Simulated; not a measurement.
# Which phonons couple to the electrons of PtTe₂

Moncheite (PtTe₂) in the trigonal space group P3̄m1; a = 4.092 Å and c = 5.354 Å. Computed with PBE: phonons by linear response on 3 × 3 × 3 wavevectors and couplings interpolated to a 24 × 24 × 16 mesh, at the computed lattice constants.

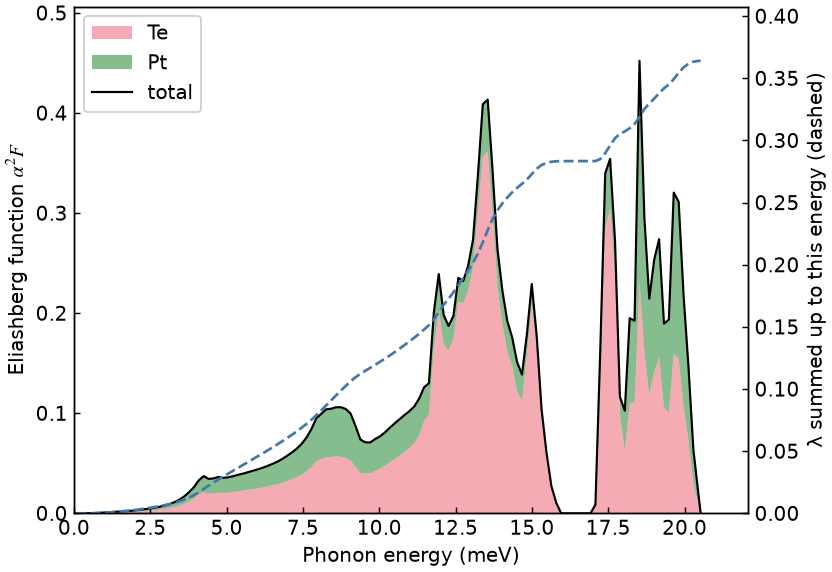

α²F counts the phonons at each energy, weighted by how strongly they scatter electrons at the Fermi level; λ is twice the integral of α²F(ω)/ω. The dashed line ends at λ = 0.36. Phonons under 12.6 meV supply half of it. Te accounts for 69 % of λ. The logarithmic mean of the phonon energies, weighted by the coupling, is 10.9 meV. With μ* = 0.1 for the Coulomb repulsion the Allen–Dynes formula turns these numbers into a superconducting transition near 0.3 K, an estimate that depends strongly on λ and μ*. Halving the mesh of the coupling within this run changes λ by 6 %, so it is settled no better than that.

Spin–orbit coupling is left out; with Pt in the crystal it can change these values noticeably.

Its layers are held together partly by dispersion forces, which PBE leaves out, so spacings and soft modes between them are uncertain.

The run (DFPT phonons and electron-phonon coupling, PBE, Te2Pt, 3 atoms, k-mesh 15×15×9, cutoff 420 eV, q-mesh 3×3×3, dense mesh 24×24×16) took 96 s on 1 × NVIDIA GB200 (shared by up to 2 runs) with 16 threads of Arm Neoverse V2, shared host.
